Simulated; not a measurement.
# GaAs+ (quartet): correlated methods under varied settings at distance Ga1–As2 = 4.949 Å

What do other methods, bases and active spaces give for GaAs+ (quartet) at this geometry, and how long do they take?

Computed with an electronic-structure code, Gaussian basis. Level: the settings change from run to run.

### Step 1. What is computed

The geometry derives from a PBE0/def2-TZVP stationary point (not a proven minimum). One bond is set to the value named and the two fragments are kept rigid. No spin-orbit coupling is included. The filled d shell of Ga, As may be among the frozen orbitals whatever the setting's name suggests; the logs give the count.

2 atoms, charge 1, spin multiplicity 4.

Atoms are counted from 1 here; the program's logs count them from 0.

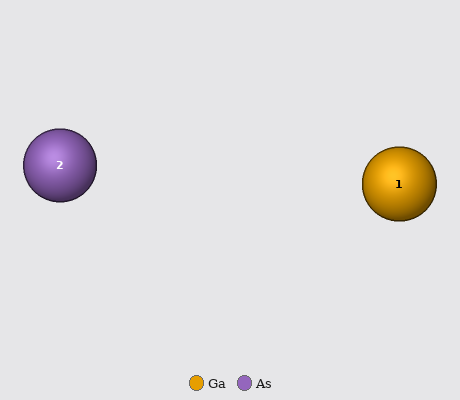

The geometry (gallium amber, arsenic purple); atoms are numbered from 1 in the order of the file.

As a file:

```xyz
2
AsGa
Ga    0.0000    0.0000    0.0000
As    0.0000    0.0000    4.9490
```

### Step 2. BCCD on ROHF/6-31G

File in.yaml:

```yaml
crystal:
  periodic: [false, false, false]
  atoms:
    - {symbol: Ga, position_ang: [0.000000, 0.000000, 0.000000]}
    - {symbol: As, position_ang: [0.000000, 0.000000, 4.949000]}
basis:
  gaussian: {orbitals: 6-31G}
total_charge: 1
magnetization: {spin_polarized: false, initial_magnetization: 3}
correlation: {method: bccd, electrons: outside_noble_gas}
scf: {lower_state_search: off}
output: {forces: true}
```

Command:

```bash
$ dft run in.yaml --threads 1 --pin off --events-out ev --progress --plain --max-ram 2393MiB
```

Log, cut to the lines that bear on the results:

```text
Functional definition: HF
  name "HF"
  cite "Fock, Z. Phys. 61, 126 (1930) doi:10.1007/BF01340294"
  parent pbe
[...]
502 factors; integrals over basis functions are off by at most 6.5e-4 eV
[...]
mean field -113105.71865187 eV, -4156.5584946465 hartree, gradient 4.0e-6 eV, S^2 3.750000; 0 other end points of the search recorded, 0 dependent functions left out
28 core orbitals not correlated: weight in the atoms' cores, before any rotation towards them, 1.000 or more for the frozen orbitals, at most 0.000 for the correlated occupied ones
reference -113105.71865187 eV, -4156.5584946465 hartree; 5, 2 occupied and 25, 28 virtual orbitals, 502 factors
second order -0.99009239 eV of doubles, -0.00685247 eV of singles
cycle   1  -1.30745471 eV  change   -3.1e-1 eV  update   6.1e-2
[...]
cycle  11  -1.48314464 eV  change    8.2e-7 eV  update   1.6e-6
[...]
Total energy: -113107.20179650 eV, -4156.6129992065 hartree
Atom 0 at     0.000000     0.000000     0.000000 Å, force     0.000000     0.000000     0.052839 eV/Å
Atom 1 at     0.000000     0.000000     4.949000 Å, force    -0.000000     0.000000    -0.052839 eV/Å
Dipole moment:     0.000000    -0.000000    -2.397223 e Å
Checks for a lower state left out: starts, cluster_reference, orbital_swaps, neighbouring_geometries, increment
```

Run time: 2.5 s. Hardware: 1 thread of Arm Neoverse V1, shared host.

From the report: correlation -1.4831 eV; largest double amplitude 0.10.

### Step 3. CISD/cc-pVTZ

File in.yaml:

```yaml
crystal:
  periodic: [false, false, false]
  atoms:
    - {symbol: Ga, position_ang: [0.000000, 0.000000, 0.000000]}
    - {symbol: As, position_ang: [0.000000, 0.000000, 4.949000]}
basis:
  gaussian: {orbitals: cc-pVTZ}
total_charge: 1
magnetization: {spin_polarized: false, initial_magnetization: 3}
correlation: {active_space: {ras: {orbitals: [2, 3, 53], electrons: 7, max_holes: 2, max_particles: 2}, fixed_orbitals: true}}
accuracy: high
```

Same command.

Log:

```text
Functional definition: HF
  name "HF"
  cite "Fock, Z. Phys. 61, 126 (1930) doi:10.1007/BF01340294"
  parent pbe
  exchange = exact_x
  correlation = 0
996 factors; integrals over basis functions are off by at most 4.0e-9 eV
mean field evaluation 1: about -113125.5243 eV, gradient 8.9e0 eV
mean field evaluation 2: about -113125.5377 eV, gradient 8.9e0 eV
mean field evaluation 4: about -113125.7747 eV, gradient 7.5e-1 eV
mean field evaluation 8: about -113125.7805 eV, gradient 1.4e-1 eV
mean field evaluation 16: about -113125.7813 eV, gradient 2.2e-8 eV
mean field -113125.78129710 eV, -4157.2957832597 hartree, gradient 1.0e-8 eV, S^2 3.750000; 0 other end points of the search recorded, 0 dependent functions left out
reference -113125.78129710 eV, -4157.2957832597 hartree; 33, 30 occupied and 53, 56 virtual orbitals, 996 factors
state -113129.01366281 eV, -4157.4145705086 hartree
Total energy: -113129.01366281 eV, -4157.4145705086 hartree
```

It took 13 s on 1 thread of Arm Neoverse V1, shared host.

From the report: 40,578 determinants.

### Step 4. BCCD/def2-mTZVP

File in.yaml:

```yaml
crystal:
  periodic: [false, false, false]
  atoms:
    - {symbol: Ga, position_ang: [0.000000, 0.000000, 0.000000]}
    - {symbol: As, position_ang: [0.000000, 0.000000, 4.949000]}
basis:
  gaussian: {orbitals: def2-mTZVP}
total_charge: 1
magnetization: {spin_polarized: false, initial_magnetization: 3}
hamiltonian: {xc: {name: r2SCAN}}
correlation: {method: bccd, electrons: outside_noble_gas}
```

Launched as before.

Log, cut to the lines that bear on the results:

```text
Functional definition: r2SCAN
  name "r2SCAN"
  cite "Furness, Kaplan, Ning, Perdew & Sun, J. Phys. Chem. Lett. 11, 8208 (2020) doi:10.1021/acs.jpclett.0c02405"
  cite "Furness, Kaplan, Ning, Perdew & Sun, J. Phys. Chem. Lett. 11, 9248 (2020) doi:10.1021/acs.jpclett.0c03077"
  parent r2scan
[...]
702 factors; integrals over basis functions are off by at most 1.3e-4 eV
[...]
mean field -113209.34188000 eV, -4160.3665780421 hartree, gradient 4.3e-6 eV, S^2 3.750000; 0 other end points of the search recorded, 0 dependent functions left out
28 core orbitals not correlated: weight in the atoms' cores, before any rotation towards them, 1.000 or more for the frozen orbitals, at most 0.000 for the correlated occupied ones
reference -113122.70313606 eV, -4157.1826629279 hartree; 5, 2 occupied and 39, 42 virtual orbitals, 702 factors
second order -2.31419867 eV of doubles, -0.21444826 eV of singles
cycle   1  -3.04665351 eV  change   -5.2e-1 eV  update   6.6e-2
[...]
cycle  10  -3.25289512 eV  change    4.7e-6 eV  update   8.5e-6
Total energy: -113125.95603118 eV, -4157.3022046189 hartree
```

It took 8.5 s on 1 thread of Arm Neoverse V1, shared host.

From the report: correlation -3.2529 eV; largest double amplitude 0.10.

### Step 5. CCSD(T) on ROHF/cc-pVTZ

File in.yaml:

```yaml
crystal:
  periodic: [false, false, false]
  atoms:
    - {symbol: Ga, position_ang: [0.000000, 0.000000, 0.000000]}
    - {symbol: As, position_ang: [0.000000, 0.000000, 4.949000]}
basis:
  gaussian: {orbitals: cc-pVTZ}
total_charge: 1
magnetization: {spin_polarized: false, initial_magnetization: 3}
correlation: {method: ccsd_t, electrons: outside_noble_gas}
accuracy: high
scf: {omitted_lower_state_checks: [cluster_reference]}
```

The command is unchanged.

Log, cut to the lines that bear on the results:

```text
Functional definition: HF
  name "HF"
  cite "Fock, Z. Phys. 61, 126 (1930) doi:10.1007/BF01340294"
  parent pbe
[...]
996 factors; integrals over basis functions are off by at most 4.0e-9 eV
[...]
mean field -113125.78129710 eV, -4157.2957832597 hartree, gradient 1.0e-8 eV, S^2 3.750000; 0 other end points of the search recorded, 0 dependent functions left out
28 core orbitals not correlated: weight in the atoms' cores, before any rotation towards them, 1.000 or more for the frozen orbitals, at most 0.000 for the correlated occupied ones
reference -113125.78129710 eV, -4157.2957832597 hartree; 5, 2 occupied and 53, 56 virtual orbitals, 996 factors
second order -2.67120156 eV of doubles, -0.00691818 eV of singles
cycle   1  -3.16220938 eV  change   -4.8e-1 eV  update   6.1e-2
[...]
cycle  23  -3.36166509 eV  change   2.9e-10 eV  update  3.7e-10
perturbative correction -0.07974588 eV, -0.0029306071 hartree
Total energy: -113129.22270807 eV, -4157.4222527802 hartree
Checks for a lower state left out: cluster_reference
```

Wall time 4.9 s (1 thread of Arm Neoverse V1, shared host); peak memory 0.32 GiB.

From the report: correlation -3.4414 eV; T1 0.005; largest double amplitude 0.10.

### Step 6. CCSD(T) on ROHF/cc-pVTZ

in.yaml: that of step 5 with these lines changed.

```diff
@@ -9,4 +9,4 @@
 magnetization: {spin_polarized: false, initial_magnetization: 3}
-correlation: {method: ccsd_t, electrons: outside_noble_gas}
+correlation: {method: ccsd_t, electrons: outside_noble_gas, diis_vectors: 1}
 accuracy: high
-scf: {omitted_lower_state_checks: [cluster_reference]}
+scf: {lower_state_search: full}
```

Launched as before.

Log, cut to the lines that bear on the results:

```text
Functional definition: HF
  name "HF"
  cite "Fock, Z. Phys. 61, 126 (1930) doi:10.1007/BF01340294"
  parent pbe
[...]
996 factors; integrals over basis functions are off by at most 4.0e-9 eV
[...]
mean field -113125.78129710 eV, -4157.2957832597 hartree, gradient 1.0e-8 eV, S^2 3.750000; 6 other end points of the search recorded, 0 dependent functions left out
28 core orbitals not correlated: weight in the atoms' cores, before any rotation towards them, 1.000 or more for the frozen orbitals, at most 0.000 for the correlated occupied ones
reference -113125.78129710 eV, -4157.2957832597 hartree; 5, 2 occupied and 53, 56 virtual orbitals, 996 factors
second order -2.67120156 eV of doubles, -0.00691818 eV of singles
cycle   1  -3.16220938 eV  change   -4.8e-1 eV  update   6.1e-2
[...]
cycle  37  -3.36166509 eV  change   2.1e-12 eV  update  7.0e-10
perturbative correction -0.07974588 eV, -0.0029306071 hartree
Total energy: -113129.22270807 eV, -4157.4222527802 hartree
```

Wall time 13 s (1 thread of Arm Neoverse V1, shared host); peak memory 0.32 GiB.

From the report: correlation -3.4414 eV; T1 0.005; largest double amplitude 0.10.

### Step 7. CASSCF(5,4)/STO-3G

File in.yaml:

```yaml
crystal:
  periodic: [false, false, false]
  atoms:
    - {symbol: Ga, position_ang: [0.000000, 0.000000, 0.000000]}
    - {symbol: As, position_ang: [0.000000, 0.000000, 4.949000]}
basis:
  gaussian: {orbitals: STO-3G}
total_charge: 1
magnetization: {spin_polarized: false, initial_magnetization: 3}
correlation: {active_space: {window: {electrons: 5, orbitals: 4}}}
```

Same command.

Log, cut to the lines that bear on the results:

```text
Functional definition: HF
  name "HF"
  cite "Fock, Z. Phys. 61, 126 (1930) doi:10.1007/BF01340294"
  parent pbe
[...]
335 factors; integrals over basis functions are off by at most 6.1e-6 eV
[...]
mean field -111836.42036809 eV, -4109.9126430791 hartree, gradient 6.8e-7 eV, S^2 3.750000; 29 other end points of the search recorded, 0 dependent functions left out
reference -111836.42036809 eV, -4109.9126430791 hartree; 33, 30 occupied and 3, 6 virtual orbitals, 335 factors
state -111836.42036809 eV, -4109.9126430791 hartree
Total energy: -111836.42036809 eV, -4109.9126430791 hartree
```

It took 25 s on 1 thread of Arm Neoverse V1, shared host.

From the report: 4 determinants; active occupations 2.00, 1.00, 1.00, 1.00. With so small a space the active step adds no correlation: the energy is the mean field's.

### Step 8. CCSDT(Q) on ROHF/def2-SVP

File in.yaml:

```yaml
crystal:
  periodic: [false, false, false]
  atoms:
    - {symbol: Ga, position_ang: [0.000000, 0.000000, 0.000000]}
    - {symbol: As, position_ang: [0.000000, 0.000000, 4.949000]}
basis:
  gaussian: {orbitals: def2-SVP}
total_charge: 1
magnetization: {spin_polarized: false, initial_magnetization: 3}
correlation: {method: ccsdt_q, electrons: outside_noble_gas}
accuracy: high
scf: {omitted_lower_state_checks: [cluster_reference]}
```

Same command.

Log, cut to the lines that bear on the results:

```text
Functional definition: HF
  name "HF"
  cite "Fock, Z. Phys. 61, 126 (1930) doi:10.1007/BF01340294"
  parent pbe
[...]
960 factors; integrals over basis functions are off by at most 4.0e-9 eV
[...]
mean field -113109.25171377 eV, -4156.6883322766 hartree, gradient 1.2e-8 eV, S^2 3.750000; 0 other end points of the search recorded, 0 dependent functions left out
28 core orbitals not correlated: weight in the atoms' cores, before any rotation towards them, 1.000 or more for the frozen orbitals, at most 0.000 for the correlated occupied ones
reference -113109.25171377 eV, -4156.6883322766 hartree; 5, 2 occupied and 31, 34 virtual orbitals, 960 factors
second order -2.21314039 eV of doubles, -0.00044379 eV of singles
cycle   1  -2.72680075 eV  change   -5.1e-1 eV  update   6.5e-2
[...]
cycle  37  -2.97460199 eV  change   5.2e-12 eV  update  7.3e-10
perturbative correction -0.00165405 eV, -0.0000607853 hartree
Total energy: -113112.22796981 eV, -4156.7977076687 hartree
Checks for a lower state left out: cluster_reference
```

Run time: 15 s. Hardware: 1 thread of Arm Neoverse V1, shared host.

From the report: correlation -2.9763 eV; T1 0.005; largest double amplitude 0.10.

### Step 9. CCSDT on ROHF/cc-pVDZ

File in.yaml:

```yaml
crystal:
  periodic: [false, false, false]
  atoms:
    - {symbol: Ga, position_ang: [0.000000, 0.000000, 0.000000]}
    - {symbol: As, position_ang: [0.000000, 0.000000, 4.949000]}
basis:
  gaussian: {orbitals: cc-pVDZ}
total_charge: 1
magnetization: {spin_polarized: false, initial_magnetization: 3}
correlation: {method: ccsdt, electrons: outside_noble_gas}
output: {forces: true}
```

Same command.

Log, cut to the lines that bear on the results:

```text
Functional definition: HF
  name "HF"
  cite "Fock, Z. Phys. 61, 126 (1930) doi:10.1007/BF01340294"
  parent pbe
[...]
1003 factors; integrals over basis functions are off by at most 1.7e-7 eV
[...]
mean field -113121.98741514 eV, -4157.1563606695 hartree, gradient 3.5e-6 eV, S^2 3.750000; 0 other end points of the search recorded, 0 dependent functions left out
28 core orbitals not correlated: weight in the atoms' cores, before any rotation towards them, 1.000 or more for the frozen orbitals, at most 0.000 for the correlated occupied ones
reference -113121.98741514 eV, -4157.1563606695 hartree; 5, 2 occupied and 21, 24 virtual orbitals, 1003 factors
second order -2.14945103 eV of doubles, -0.00077812 eV of singles
cycle   1  -2.67257958 eV  change   -5.2e-1 eV  update   6.6e-2
[...]
cycle  18  -2.91656701 eV  change   -2.6e-8 eV  update   6.6e-7
[...]
Total energy: -113124.90398215 eV, -4157.2635425300 hartree
Atom 0 at     0.000000     0.000000     0.000000 Å, force    -0.000000    -0.000000     0.068423 eV/Å
Atom 1 at     0.000000     0.000000     4.949000 Å, force    -0.000000    -0.000000    -0.068423 eV/Å
Dipole moment:    -0.000000     0.000000    -2.400457 e Å
```

Run time: 14 s. Hardware: 1 thread of Arm Neoverse V1, shared host.

From the report: correlation -2.9166 eV; T1 0.005; largest double amplitude 0.10.

### Step 10. BCCD on ROHF/6-31G

File in.yaml:

```yaml
crystal:
  periodic: [false, false, false]
  atoms:
    - {symbol: Ga, position_ang: [0.000000, 0.000000, 0.000000]}
    - {symbol: As, position_ang: [0.000000, 0.000000, 4.949000]}
basis:
  gaussian: {orbitals: 6-31G}
total_charge: 1
magnetization: {spin_polarized: false, initial_magnetization: 3}
correlation: {method: bccd, electrons: valence, diis_vectors: 12}
scf: {lower_state_search: light}
```

Launched as before.

Log, cut to the lines that bear on the results:

```text
Functional definition: HF
  name "HF"
  cite "Fock, Z. Phys. 61, 126 (1930) doi:10.1007/BF01340294"
  parent pbe
[...]
502 factors; integrals over basis functions are off by at most 6.5e-4 eV
[...]
mean field -113105.71865187 eV, -4156.5584946465 hartree, gradient 4.0e-6 eV, S^2 3.750000; 0 other end points of the search recorded, 0 dependent functions left out
18 core orbitals not correlated: weight in the atoms' cores, before any rotation towards them, 1.000 or more for the frozen orbitals, at most 0.000 for the correlated occupied ones
reference -113105.71865187 eV, -4156.5584946465 hartree; 15, 12 occupied and 25, 28 virtual orbitals, 502 factors
second order -9.55563214 eV of doubles, -0.00850284 eV of singles
cycle   1  -8.97254970 eV  change    5.9e-1 eV  update   6.9e-2
[...]
cycle   8  -9.30212092 eV  change   -1.8e-6 eV  update   2.0e-5
Total energy: -113115.02077278 eV, -4156.9003412849 hartree
```

It took 2.4 s on 1 thread of Arm Neoverse V1, shared host.

From the report: correlation -9.3021 eV; largest double amplitude 0.10.

### Step 11. The runs in one table

Where basis and cores are those of an earlier UCCSDT(Q)/cc-pVTZ run (-113129.2594 eV), and the state is the same kind, the miss against it is given.

| level | correlated | functions | energy (eV) | from UCCSDT(Q) (meV) | time |
| --- | --- | --- | --- | --- | --- |
| BCCD on ROHF/6-31G | outside noble gas | 58 | -113107.2018 |  | 2.5 s |
| CISD/cc-pVTZ | outside noble gas | 86 | -113129.0137 | 245.7 | 13 s |
| BCCD/def2-mTZVP (on r2SCAN orbitals) | outside noble gas | 72 | -113125.9560 |  | 8.5 s |
| CCSD(T) on ROHF/cc-pVTZ | outside noble gas | 86 | -113129.2227 | 36.6 | 4.9 s |
| CCSD(T) on ROHF/cc-pVTZ | outside noble gas | 86 | -113129.2227 | 36.6 | 13 s |
| CASSCF(5,4)/STO-3G |  | 36 | -111836.4204 |  | 25 s |
| CCSDT(Q) on ROHF/def2-SVP | outside noble gas | 64 | -113112.2280 |  | 15 s |
| CCSDT on ROHF/cc-pVDZ | outside noble gas | 54 | -113124.9040 |  | 14 s |
| BCCD on ROHF/6-31G | valence | 58 | -113115.0208 |  | 2.4 s |

### Step 12. Outcome

| quantity | value |
| --- | --- |
| runs | 9 |
| quickest | BCCD on ROHF/6-31G, 2.4 s |
| slowest | CASSCF(5,4)/STO-3G, 25 s |

What this shows: Total energies in different bases, with other cores or another treatment of relativity can't be set against each other. CASSCF(5,4)/STO-3G took 11 times as long as BCCD on ROHF/6-31G; the jobs differ in more than the method. Among the correlated runs with a miss given, it spans +37 to +246 meV.
